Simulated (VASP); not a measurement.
# The band structure of LaS₂

LaS₂, tetragonal, space group P4/nmm (No. 129); a = 3.992 Å and c = 8.205 Å. The plot shows bands calculated in VASP with the r²SCAN functional (8 × 8 × 4 k-points). Zero is the Fermi level.

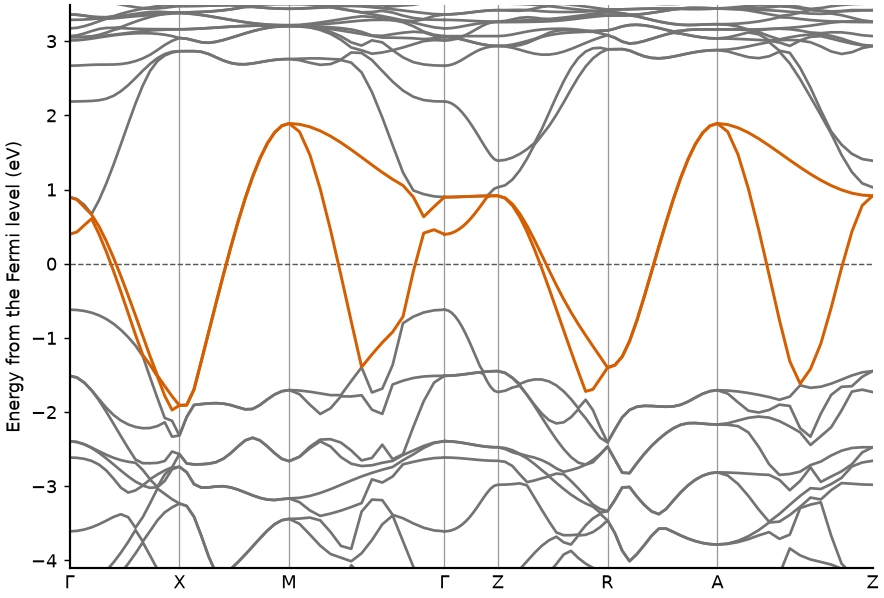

There is no gap: two bands pass through the Fermi level on the path. The lowest of them runs from −1.97 eV between X and Γ (about 7 % of the way from X) to 1.89 eV at M and A. Another, higher up, runs from −1.91 eV at X to 1.89 eV at M and A. The run says nothing on whether this crystal structure is the stable one.

The run (VASP, SCF and bands, r2SCAN, LaS2, 6 atoms, k-mesh 8×8×4, cutoff 400 eV) took 3.8 min on 4 MPI ranks of Intel Xeon 6975P-C (Granite Rapids), shared host.
